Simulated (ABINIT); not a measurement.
# CsBr (Pm-3m): G0W0 with ABINIT, start to end, part 2 of 3

How does a plane-wave GW calculation on CsBr (Pm-3m) run from the first input to the gap?

ABINIT 10.8.3; PBE and many-body steps on it, plane waves. Known limits of the many-body steps: not at the basis limit; screening head approximate; coarse k mesh.

So far. Step 2 (Ground state): The gap is direct, at Γ.

The database entry behind the starting cell differs from later determinations by our own check (0.1 to 0.3 % short, probably kX units), so it need not match the best structure at ambient conditions.

## Step 3: Bands along the symmetry lines

Level of this step: DFT, PBE with spin-orbit coupling, plane waves, norm-conserving pseudopotentials (ABINIT).

The cheap functional maps the bands first; the places of the edges decide which points the dearer methods must see.

run.abi

```
acell 3*1.0 Angstrom
rprim 
  4.286000000000 0.000000000000 0.000000000000
  0.000000000000 4.286000000000 0.000000000000
  0.000000000000 0.000000000000 4.286000000000
ntypat 2
znucl 55 35
natom 2
typat 1 2
xred 
  0.000000000000 0.000000000000 0.000000000000
  0.500000000000 0.500000000000 0.500000000000
pp_dirpath "pseudos"
pseudos "Cs.upf, Br.upf"
ecut 19
nspinor 2
iscf -2
irdden 1
kptopt 0
nkpt 26
kpt 
  0.00000000 0.00000000 0.00000000
  0.00000000 0.12500000 0.00000000
  0.00000000 0.25000000 0.00000000
  0.00000000 0.37500000 0.00000000
  0.00000000 0.50000000 0.00000000
  0.12500000 0.50000000 0.00000000
  0.25000000 0.50000000 0.00000000
  0.37500000 0.50000000 0.00000000
  0.50000000 0.50000000 0.00000000
  0.37500000 0.37500000 0.00000000
  0.25000000 0.25000000 0.00000000
  0.12500000 0.12500000 0.00000000
  0.00000000 0.00000000 0.00000000
  0.12500000 0.12500000 0.12500000
  0.25000000 0.25000000 0.25000000
  0.37500000 0.37500000 0.37500000
  0.50000000 0.50000000 0.50000000
  0.37500000 0.50000000 0.37500000
  0.25000000 0.50000000 0.25000000
  0.12500000 0.50000000 0.12500000
  0.00000000 0.50000000 0.00000000
  0.50000000 0.50000000 0.50000000
  0.50000000 0.50000000 0.37500000
  0.50000000 0.50000000 0.25000000
  0.50000000 0.50000000 0.12500000
  0.50000000 0.50000000 0.00000000
istwfk *1
nband 32
nbdbuf 6
tolwfr 1e-08
nstep 40
prtwf 0
prtvol 0
indata_prefix "in"
outdata_prefix "out"
tmpdata_prefix "tmp"
```

Command:

```
$ OMP_NUM_THREADS=1 mpirun -n 4 abinit run.abi > log
```

Numbers of over 12 decimals in the logs are rounded to 6 here.

Output:

```text
.Version 10.8.3 of ABINIT. v10.8.2 released Aug 2026.

 Symmetries : space group Pm -3 m (#221); Bravais cP (primitive cubic)
[... echo of the input left out ...]
== DATASET  1 ==================================================================
-   mpi_nproc: 4, omp_nthreads: 1 (-1 if OMP is not activated)

--- !DatasetInfo
iteration_state: {dtset: 1, }
dimensions: {natom: 2, nkpt: 26, mband: 32, nsppol: 1, nspinor: 2, nspden: 1, mpw: 2176, }
cutoff_energies: {ecut:  19.0, pawecutdg:  -1.0, }
electrons: {nelect:   1.60000000E+01, charge:   0.00000000E+00, occopt:   1.00000000E+00, tsmear:   1.00000000E-02, }

 Real(R)+Recip(G) space primitive vectors, cartesian coordinates (Bohr,Bohr^-1):
 R(1)=  8.0993662  0.0000000  0.0000000  G(1)=  0.1234665  0.0000000  0.0000000
 R(2)=  0.0000000  8.0993662  0.0000000  G(2)=  0.0000000  0.1234665  0.0000000
 R(3)=  0.0000000  0.0000000  8.0993662  G(3)=  0.0000000  0.0000000  0.1234665
 Unit cell volume ucvol=  5.3131625E+02 bohr^3
 Angles (23,13,12)=  9.00000000E+01  9.00000000E+01  9.00000000E+01 degrees

 getcut: wavevector=  0.0000  0.0000  0.0000  ngfft=  32  32  32
         ecut(hartree)=     19.000   => boxcut(ratio)=   2.01352

--- Pseudopotential description ------------------------------------------------
- Cs Generated using ONCVPSP code by D. R. Hamann
- 55.00000   9.00000  180418                  znucl, zion, pspdat
12 -101130 3 -1 2414                          pspcod,pspxc,lmax,lloc,mmax
     nproj     2     4     4     2
     spin-orbit psp
        nprojso     4     4     4
  pspatm : epsatm=   22.81320947
         --- l  ekb(1:nproj) -->
             0    0.755064    6.175688
             1    6.245935    0.791463    0.024011    0.000130
             2    3.752012    0.910315    0.004014    0.000066
             3   -9.261955   -2.551545
  spin-orbit 1   -0.603740    0.408837    0.110243   -0.002269
  spin-orbit 2    0.149627   -0.067521    0.022360   -0.001784
  spin-orbit 3    0.009363    0.004775   -0.000201   -0.000044
 pspatm: atomic psp has been read  and splines computed

- Br Generated using ONCVPSP code by D. R. Hamann
- 35.00000   7.00000  180423                  znucl, zion, pspdat
12 -101130 2 -1 1110                          pspcod,pspxc,lmax,lloc,mmax
     nproj     2     3     3     0
     spin-orbit psp
        nprojso     4     4     0
  pspatm : epsatm=   11.65225461
         --- l  ekb(1:nproj) -->
             0    0.878030    8.455347
             1    5.296960    0.884184    0.010490
             2    2.601663    0.386433    0.000588
  spin-orbit 1    0.408712   -0.253934    0.061012   -0.000372
  spin-orbit 2    0.108928   -0.011508    0.005488   -0.000068
 pspatm: atomic psp has been read  and splines computed

--------------------------------------------------------------------------------

================================================================================
[...]
5.0356E-01  5.0362E-01
 Non-SCF case, kpt    3 (  0.00000  0.25000  0.00000), residuals and eigenvalues=
[...]
4.8808E-01  4.9262E-01
[...]
Non-SCF case, kpt   25 (  0.50000  0.50000  0.12500), residuals and eigenvalues=
[...]
4.7488E-01  4.7488E-01
 Non-SCF case, kpt   26 (  0.50000  0.50000  0.00000), residuals and eigenvalues=
[...]
2.5296E-01  2.5296E-01  3.1601E-01  3.1601E-01  3.1726E-01  3.1726E-01
  4.5169E-01  4.5169E-01  4.6069E-01  4.6069E-01  4.6212E-01  4.6212E-01
  4.7263E-01  4.7263E-01

--- !ResultsGS
iteration_state: {dtset: 1, }
comment   : Summary of ground state results
lattice_vectors:
- [  8.0993662,   0.0000000,   0.0000000, ]
- [  0.0000000,   8.0993662,   0.0000000, ]
- [  0.0000000,   0.0000000,   8.0993662, ]
lattice_lengths: [   8.09937,    8.09937,    8.09937, ]
lattice_angles: [ 90.000,  90.000,  90.000, ] # degrees, (23, 13, 12)
lattice_volume:   5.3131625E+02
convergence: {deltae:  0.000E+00, res2:  0.000E+00, residm:  9.974E-09, diffor:  0.000E+00, }
etotal    :  -3.92560438E+01
entropy   :   0.00000000E+00
fermie    :   5.70226678E-02
cartesian_stress_tensor: null
pressure_GPa: null
xred      :
- [  0.0000E+00,   0.0000E+00,   0.0000E+00, Cs]
- [  5.0000E-01,   5.0000E-01,   5.0000E-01, Br]
cartesian_forces: null
force_length_stats: {min: null, max: null, mean: null, }

 Integrated electronic density in atomic spheres:
 ------------------------------------------------
 Atom  Sphere_radius  Integrated_density
    1        2.00000          4.53615299
    2        2.00000          4.27370256
================================================================================

 ----iterations are completed or convergence reached----

 Mean square residual over all n,k,spin=   68.451E-10; max=  99.739E-10
 reduced coordinates (array xred) for    2 atoms
       0.000000000000      0.000000000000      0.000000000000
       0.500000000000      0.500000000000      0.500000000000

 cartesian coordinates (angstrom) at end:
    1      0.000000     0.000000     0.000000
    2      2.143000     2.143000     2.143000
 length scales=  1.889726125908  1.889726125908  1.889726125908 bohr
              =  1.000000000000  1.000000000000  1.000000000000 angstroms
 prteigrs : about to open file out_EIG
 Eigenvalues (hartree) for nkpt=  26  k points:
 kpt#   1, nband= 32, wtk=  1.00000, kpt=  0.0000  0.0000  0.0000 (reduced coord)
[...]
kpt#   2, nband= 32, wtk=  1.00000, kpt=  0.0000  0.1250  0.0000 (reduced coord)
[...]
kpt#   3, nband= 32, wtk=  1.00000, kpt=  0.0000  0.2500  0.0000 (reduced coord)
[...]
kpt#  25, nband= 32, wtk=  1.00000, kpt=  0.5000  0.5000  0.1250 (reduced coord)
[...]
kpt#  26, nband= 32, wtk=  1.00000, kpt=  0.5000  0.5000  0.0000 (reduced coord)
[...]
0.24434    0.24434    0.25296    0.25296    0.31601    0.31601    0.31726    0.31726
   0.45169    0.45169    0.46069    0.46069    0.46212    0.46212    0.47263    0.47263

== END DATASET(S) ==============================================================
================================================================================

 -outvars: echo values of variables after computation  --------
            nband          32
             nkpt          26
          spgroup         221
 [... the other variables as echoed above ...]

 Calculation completed.
```

Elapsed: 23 s, on 4 MPI ranks of Arm Neoverse V2, shared host; peak memory 0.3 GiB; 90 s of CPU time.

Numbers from this step:

* gap: 4.346 eV
* k of the valence top: 0, 0, 0
* k of the conduction bottom: 0, 0, 0
* least direct gap: 4.346 eV

The gap is 4.346 eV, as in the run before at this level.

The electronic bands at the labelled points (eV, zero at the top of the highest filled band; v1 is the highest filled band, c1 the lowest empty one):

```
    point     v4     v3     v2     v1    c1    c2    c3    c4
        Γ   0.00   0.00   0.00   0.00  4.35  4.35  4.74  4.74
        X  -0.52  -0.52  -0.24  -0.24  5.76  5.76  7.14  7.14
        M  -0.67  -0.67  -0.13  -0.13  5.10  5.10  5.33  5.33
        Γ   0.00   0.00   0.00   0.00  4.35  4.35  4.74  4.74
        R  -1.24  -1.24  -1.24  -1.24  8.05  8.05  8.21  8.21
        X  -0.52  -0.52  -0.24  -0.24  5.76  5.76  7.14  7.14
jump to R  -1.24  -1.24  -1.24  -1.24  8.05  8.05  8.21  8.21
        M  -0.67  -0.67  -0.13  -0.13  5.10  5.10  5.33  5.33
```

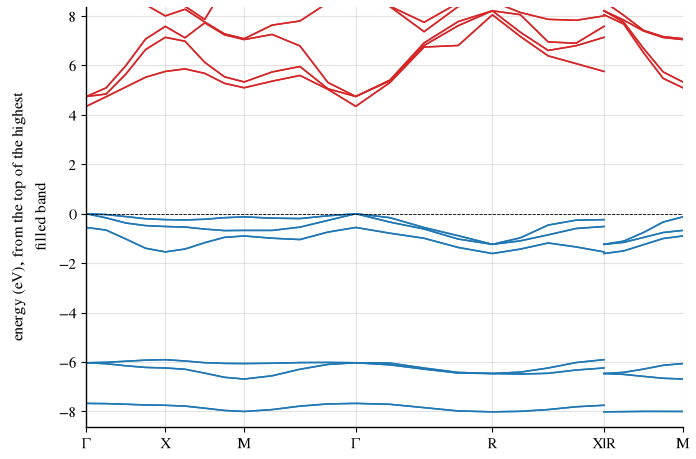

Electronic bands along the path; lines of filled and empty bands in two colours.

## Step 4: Empty states on the mesh, 2×2×2 mesh, 100 bands

The sums over transitions need many empty states on a uniform mesh; this step solves for them.

run.abi

```
acell 3*1.0 Angstrom
rprim 
  4.286000000000 0.000000000000 0.000000000000
  0.000000000000 4.286000000000 0.000000000000
  0.000000000000 0.000000000000 4.286000000000
ntypat 2
znucl 55 35
natom 2
typat 1 2
xred 
  0.000000000000 0.000000000000 0.000000000000
  0.500000000000 0.500000000000 0.500000000000
pp_dirpath "pseudos"
pseudos "Cs.upf, Br.upf"
ecut 19
nspinor 2
ngkpt 2 2 2
nshiftk 1
shiftk 0 0 0
kptopt 1
chksymbreak 0
iscf -2
irdden 1
istwfk *1
nband 100
nbdbuf 8
tolwfr 1e-09
nstep 60
prtvol 0
indata_prefix "in"
outdata_prefix "out"
tmpdata_prefix "tmp"
```

Output:

```text
.Version 10.8.3 of ABINIT. v10.8.2 released Aug 2026.

 Symmetries : space group Pm -3 m (#221); Bravais cP (primitive cubic)
[... echo of the input left out ...]
== DATASET  1 ==================================================================
-   mpi_nproc: 4, omp_nthreads: 1 (-1 if OMP is not activated)

--- !DatasetInfo
iteration_state: {dtset: 1, }
dimensions: {natom: 2, nkpt: 4, mband: 100, nsppol: 1, nspinor: 2, nspden: 1, mpw: 2176, }
cutoff_energies: {ecut:  19.0, pawecutdg:  -1.0, }
electrons: {nelect:   1.60000000E+01, charge:   0.00000000E+00, occopt:   1.00000000E+00, tsmear:   1.00000000E-02, }

 Real(R)+Recip(G) space primitive vectors, cartesian coordinates (Bohr,Bohr^-1):
 R(1)=  8.0993662  0.0000000  0.0000000  G(1)=  0.1234665  0.0000000  0.0000000
 R(2)=  0.0000000  8.0993662  0.0000000  G(2)=  0.0000000  0.1234665  0.0000000
 R(3)=  0.0000000  0.0000000  8.0993662  G(3)=  0.0000000  0.0000000  0.1234665
 Unit cell volume ucvol=  5.3131625E+02 bohr^3
 Angles (23,13,12)=  9.00000000E+01  9.00000000E+01  9.00000000E+01 degrees

 getcut: wavevector=  0.0000  0.0000  0.0000  ngfft=  32  32  32
         ecut(hartree)=     19.000   => boxcut(ratio)=   2.01352

--- Pseudopotential description ------------------------------------------------
- Cs Generated using ONCVPSP code by D. R. Hamann
- 55.00000   9.00000  180418                  znucl, zion, pspdat
12 -101130 3 -1 2414                          pspcod,pspxc,lmax,lloc,mmax
     nproj     2     4     4     2
     spin-orbit psp
        nprojso     4     4     4
  pspatm : epsatm=   22.81320947
         --- l  ekb(1:nproj) -->
             0    0.755064    6.175688
             1    6.245935    0.791463    0.024011    0.000130
             2    3.752012    0.910315    0.004014    0.000066
             3   -9.261955   -2.551545
  spin-orbit 1   -0.603740    0.408837    0.110243   -0.002269
  spin-orbit 2    0.149627   -0.067521    0.022360   -0.001784
  spin-orbit 3    0.009363    0.004775   -0.000201   -0.000044
 pspatm: atomic psp has been read  and splines computed

- Br Generated using ONCVPSP code by D. R. Hamann
- 35.00000   7.00000  180423                  znucl, zion, pspdat
12 -101130 2 -1 1110                          pspcod,pspxc,lmax,lloc,mmax
     nproj     2     3     3     0
     spin-orbit psp
        nprojso     4     4     0
  pspatm : epsatm=   11.65225461
         --- l  ekb(1:nproj) -->
             0    0.878030    8.455347
             1    5.296960    0.884184    0.010490
             2    2.601663    0.386433    0.000588
  spin-orbit 1    0.408712   -0.253934    0.061012   -0.000372
  spin-orbit 2    0.108928   -0.011508    0.005488   -0.000068
 pspatm: atomic psp has been read  and splines computed

--------------------------------------------------------------------------------

================================================================================
 prteigrs : about to open file out_EIG
 Non-SCF case, kpt    1 (  0.00000  0.00000  0.00000), residuals and eigenvalues=
  2.54E-10  7.22E-10  3.48E-10  5.76E-10  4.69E-10  9.23E-10  2.37E-10  4.52E-10
  6.84E-10  9.73E-10  2.85E-10  5.26E-10  1.86E-10  2.04E-10  4.49E-10  9.16E-10
  2.17E-10  7.97E-10  1.29E-10  1.98E-10  6.39E-10  8.43E-10  1.38E-10  2.10E-10
[...]
5.51E-07  5.22E-06  1.00E-05  1.42E-05
 -6.7485E-01 -6.7485E-01 -4.0402E-01 -4.0402E-01 -2.2502E-01 -2.2502E-01
 -1.6456E-01 -1.6456E-01 -1.6456E-01 -1.6456E-01  3.6634E-02  3.6634E-02
  5.7023E-02  5.7023E-02  5.7023E-02  5.7023E-02  2.1675E-01  2.1675E-01
[...]
1.1812E+00  1.1812E+00  1.2034E+00  1.2034E+00  1.2034E+00  1.2034E+00
  1.2371E+00  1.2371E+00  1.2371E+00  1.2371E+00  1.2395E+00  1.2395E+00
  1.3293E+00  1.3293E+00  1.3295E+00  1.3335E+00
 prteigrs : prtvol=0 or 1, do not print more k-points.

--- !ResultsGS
iteration_state: {dtset: 1, }
comment   : Summary of ground state results
lattice_vectors:
- [  8.0993662,   0.0000000,   0.0000000, ]
- [  0.0000000,   8.0993662,   0.0000000, ]
- [  0.0000000,   0.0000000,   8.0993662, ]
lattice_lengths: [   8.09937,    8.09937,    8.09937, ]
lattice_angles: [ 90.000,  90.000,  90.000, ] # degrees, (23, 13, 12)
lattice_volume:   5.3131625E+02
convergence: {deltae:  0.000E+00, res2:  0.000E+00, residm:  9.968E-10, diffor:  0.000E+00, }
etotal    :  -3.92560438E+01
entropy   :   0.00000000E+00
fermie    :   5.70226678E-02
cartesian_stress_tensor: null
pressure_GPa: null
xred      :
- [  0.0000E+00,   0.0000E+00,   0.0000E+00, Cs]
- [  5.0000E-01,   5.0000E-01,   5.0000E-01, Br]
cartesian_forces: null
force_length_stats: {min: null, max: null, mean: null, }

 Integrated electronic density in atomic spheres:
 ------------------------------------------------
 Atom  Sphere_radius  Integrated_density
    1        2.00000          4.53615299
    2        2.00000          4.27370256
================================================================================

 ----iterations are completed or convergence reached----

 Mean square residual over all n,k,spin=   51.355E-11; max=  99.681E-11
 reduced coordinates (array xred) for    2 atoms
       0.000000000000      0.000000000000      0.000000000000
       0.500000000000      0.500000000000      0.500000000000

 cartesian coordinates (angstrom) at end:
    1      0.000000     0.000000     0.000000
    2      2.143000     2.143000     2.143000
 length scales=  1.889726125908  1.889726125908  1.889726125908 bohr
              =  1.000000000000  1.000000000000  1.000000000000 angstroms
 prteigrs : about to open file out_EIG
 Eigenvalues (hartree) for nkpt=   4  k points:
 kpt#   1, nband=100, wtk=  0.12500, kpt=  0.0000  0.0000  0.0000 (reduced coord)
[...]
1.06840    1.06840    1.12032    1.12032    1.18117    1.18117    1.20342    1.20342
   1.20342    1.20342    1.23711    1.23711    1.23711    1.23711    1.23950    1.23950
   1.32929    1.32931    1.32950    1.33347
 prteigrs : prtvol=0 or 1, do not print more k-points.

== END DATASET(S) ==============================================================
================================================================================

 -outvars: echo values of variables after computation  --------
            nband         100
             nkpt           4
          spgroup         221
 [... the other variables as echoed above ...]

 Calculation completed.
```

Run time: 18 s. Hardware: 4 MPI ranks; peak memory 0.29 GiB; 71 s of CPU time.

Numbers from this step:

```yaml
gap: 4.346 eV
k_of_the_valence_top: 0, 0, 0
k_of_the_conduction_bottom: 0, 0, 0
least_direct_gap: 4.346 eV
k_points_computed: 4
lowest_point_of_the_top_converged_band_above_the_valence_top: 29.05 eV
```

On this mesh the gap is 4.346 eV.

## Step 5: Screening, 2×2×2 mesh, 92 bands, screening to 98 eV

The RPA dielectric matrix is built and inverted for each q.

This step: RPA screening on PBE with spin-orbit coupling, plane waves, norm-conserving pseudopotentials.

run.abi: that of step 4 with these lines changed.

```diff
@@ -21,10 +21,11 @@
 chksymbreak 0
-iscf -2
-irdden 1
 istwfk *1
-nband 100
-nbdbuf 8
-tolwfr 1e-09
-nstep 60
-prtvol 0
+occopt 1
+irdwfk 1
+optdriver 3
+nband 92
+ecuteps 3.6
+inclvkb 0
+awtr 1
+symchi 1
 indata_prefix "in"
```

Output:

```text
.Version 10.8.3 of ABINIT. v10.8.2 released Aug 2026.

 Symmetries : space group Pm -3 m (#221); Bravais cP (primitive cubic)
[... echo of the input left out ...]
== DATASET  1 ==================================================================
-   mpi_nproc: 4, omp_nthreads: 1 (-1 if OMP is not activated)

--- !DatasetInfo
iteration_state: {dtset: 1, }
dimensions: {natom: 2, nkpt: 4, mband: 92, nsppol: 1, nspinor: 2, nspden: 1, mpw: 2176, }
cutoff_energies: {ecut:  19.0, pawecutdg:  -1.0, }
electrons: {nelect:   1.60000000E+01, charge:   0.00000000E+00, occopt:   1.00000000E+00, tsmear:   1.00000000E-02, }

 SCREENING: Calculation of the susceptibility and dielectric matrices

 Based on a program developped by R.W. Godby, V. Olevano, G. Onida, and L. Reining.
 Incorporated in ABINIT by V. Olevano, G.-M. Rignanese, and M. Torrent.
.Using double precision arithmetic ; gwpc =  8

[... cell and pseudopotentials left out ...]
--------------------------------------------------------------------------------

 ==== K-mesh for the wavefunctions ====
 Number of points in the irreducible wedge :     4
[... list of points left out ...]
 Together with 48 symmetry operations and time-reversal symmetry
 yields     8 points in the full Brillouin Zone.

 ==== Q-mesh for the screening function ====
 Number of points in the irreducible wedge :     4
[... list of points left out ...]
 Together with 48 symmetry operations and time-reversal symmetry
 yields     8 points in the full Brillouin Zone.

 setmesh: FFT mesh size selected  =    24x   24x   24
          total number of points  =        13824

 vcoul_init : cutoff-mode = AUXILIARY_FUNCTION
 q-points for optical limit:   1
     1)      0.000010    0.000020    0.000030

- screening: taking advantage of time-reversal symmetry
- Maximum band index for partially occupied states nbvw = 16
- Remaining bands to be divided among processors   nbcw = 76
- Number of bands treated by each node ~19

 Number of electrons calculated from density =   16.0000; Expected =   16.0000
 average of density, n =  0.030114
 r_s =    1.9940
 omega_plasma =   16.7394 [eV]

 calculating chi0 at frequencies [eV] :
  1    0.000000E+00    0.000000E+00
  2    0.000000E+00    1.673937E+01

--------------------------------------------------------------------------------
  q-point number  1        q = ( 0.000000, 0.000000, 0.000000) [r.l.u.]
--------------------------------------------------------------------------------
[... chi0 elements left out ...]
 For q-point:  0.000010 0.000020 0.000030
  dielectric constant =   3.2229
  dielectric constant without local fields =   3.7619

  Average fulfillment of the sum rule on Im[epsilon] for q-point    1 :     62.31  [%]
[... wings left out ...]
  q-point number  2        q = ( 0.500000, 0.000000, 0.000000) [r.l.u.]
--------------------------------------------------------------------------------
[... chi0 elements left out ...]
  Average fulfillment of the sum rule on Im[epsilon] for q-point    2 :     77.98  [%]

 [... 2 further q-points ...]
```

Run time: 5.4 s. Hardware: 4 MPI ranks; peak memory 0.54 GiB.

Numbers from this step:

- ε∞ with local fields, on this mesh, along the program's q direction: 3.223
- the same without local fields: 3.762
- plasma frequency: 16.74 eV
- plane waves in the screening matrix: 171

Local fields lower ε∞ by 14 %. On a Γ-centred mesh this coarse the value itself is usually too large, while a short band sum pulls it down.

(Continued in part 3 of 3.)

[Paths, hosts, dates, memory and timing lines, banners, echoed tables and standing remarks are left out of the program output.]

[Logs are printed without paths, hosts, clocks, repeated set-up lines and the standing remarks that a program may print on its own settings, such as how far it seeks lower states.]

[Runs of the session that timed out or met a known fault of the program may be left out.]

[Hosts, paths, dates, database ids (printed as entryN), source tags and the programs' standing remarks are cut or masked in the printed files.]

[G0W0 gaps are taken among the corrected bands and points alone; a level outside them can change the order at an edge.]

[Where the unnamed code stands beside ABINIT at settings called matched, ABINIT's density can come from a denser mesh and the files from another edition; pairs whose starting gaps differed by over 0.03 eV were left out, so agreement reads better than it is.]
